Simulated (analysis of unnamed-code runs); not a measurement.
# Levels of S_Ge in a monolayer of GeS

S on a Ge site (S_Ge) in a single layer of GeS, cut from the Pnma crystal, in a cell of 48 atoms before the defect (PBE). None of the levels drawn is filled.

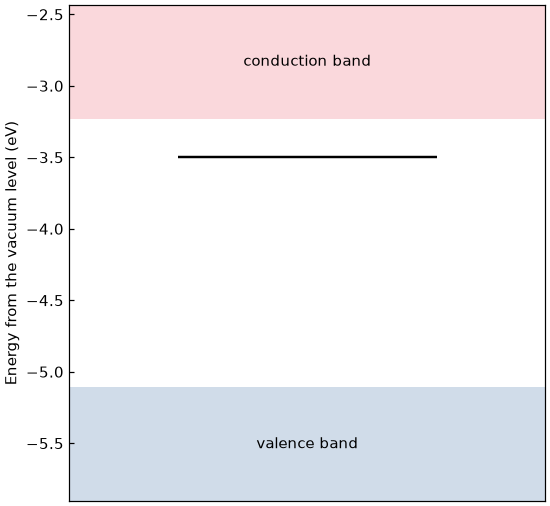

The host's gap runs from 5.11 to 3.23 eV below the vacuum, so it is 1.88 eV wide. PBE makes the gap too small as a rule. More than 0.15 eV from its edges the defect has no filled level, and one empty one, 1.61 eV above the valence edge. The neutral defect costs 1.91 eV under Ge-rich and 0.96 eV under S-rich conditions. One more level (one filled) lies closer to the band edges and is left out, since in such a cell it can't be told from the host's. The layer was cut from the bulk crystal; whether it can stand alone isn't tested. These are one-particle levels of the neutral defect at the zone centre; they show where charge could go, not at which Fermi level the charge changes.

Unless a measurement is named, the values are calculated.

Wall times in the study that this comes from, which may hold more runs than are used here (cutoff 420 eV), all on 4 threads of Arm Neoverse V2, shared host:

| run | level | formula | atoms | charge | k-mesh | wall time |
| --- | --- | --- | --- | --- | --- | --- |
| cell relaxation | PBE | GeS | 4 | 0 | 8×9×1 | 40 s |
| SCF | PBE | GeS | 48 | 0 | 1×1×1 | 15 s |
| relaxation of atoms | PBE | GeS | 48 | 0 | 1×1×1 | 58 s |
| SCF and bands | PBE | GeS | 4 | 0 | 3×4×1 | 13 s |
| relaxation of atoms | PBE | Ge23S25 | 48 | 0 | 1×1×1 | 4.2 min |
| relaxation of atoms | PBE, spin-polarised | Ge23S25 | 48 | +1 | 1×1×1 | 13 min |
| SCF | PBE | Ge23S25 | 48 | 0 | 1×1×1 | 69 s |
| SCF and DOS | PBE, spin-polarised | Ge23S25 | 48 | +1 | 1×1×1 | 4.1 min |
